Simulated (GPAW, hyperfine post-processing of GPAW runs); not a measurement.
# KCrO2: isotropic lines and sites in a paramagnetic 17O spectrum

Calculated values: DFT, revPBE+U, plane-wave PAW, GPAW setups, collinear spin, scalar-relativistic (GPAW), contact and point-dipole shifts scaled to 320 K with Θ = 0 K (a pure Curie law); spin-only moments, above the ordering temperature.

```xyz
8
Lattice="-1.5221 2.6364 0.0000 -6.0885 0.0000 0.0000 -1.5221 0.8788 5.9641" Properties=species:S:1:pos:R:3 pbc="T T T"
Cr   -3.0442    1.7576    2.9820
Cr   -6.0885    1.7576    2.9820
K     0.0000    0.0000    0.0000
K    -3.0442    0.0000    0.0000
O    -1.5221    0.8791    1.9262
O    -4.5664    0.8791    1.9262
O    -4.5664    2.6361    4.0379
O    -7.6106    2.6361    4.0379
```

17O MAS at 11.7 T (67.6 MHz), 62.5 kHz, 320 K; contact and dipolar shift alone, no orbital or quadrupolar part; lines under 1.5 % of the strongest are left out. NMR lines, with heights relative to the strongest:

```csv
position (ppm),intensity
-3713.5,2.9
-2788.4,10
-1863.3,100
-938.1,14
```

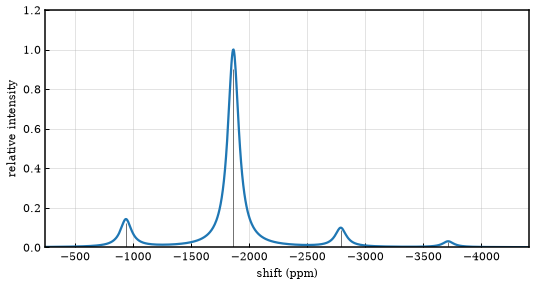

The NMR spectrum, broadened with Lorentzians of width 116 ppm; bars mark the lines.

Q: Find the isotropic shifts among the lines and assign them to the O sites.

Sidebands are spaced by 925 ppm (the spinning rate over the resonance of 67.6 MHz). An isotropic line need not be the tallest: it is the area-weighted centre of its own family of sidebands, and the one that stays put when the rate is changed. Isotropic shifts: -1863 ppm for atom 5 and the 3 atoms equivalent to it (bonded to 3 Cr at 2.05 Å), reduced anisotropy -1180 ppm.

The run (GPAW, SCF, revPBE+U, spin-polarised, KCrO2, 8 atoms, k-mesh 7×7×7, cutoff 500 eV) took 3.6 min on 4 MPI ranks of Arm Neoverse V1, shared host.

[Logs are printed without paths, hosts, clocks, repeated set-up lines and the standing remarks that a program may print on its own settings, such as how far it seeks lower states.]

[Hosts, paths, dates, database ids (printed as entryN), source tags and the programs' standing remarks are cut or masked in the printed files.]
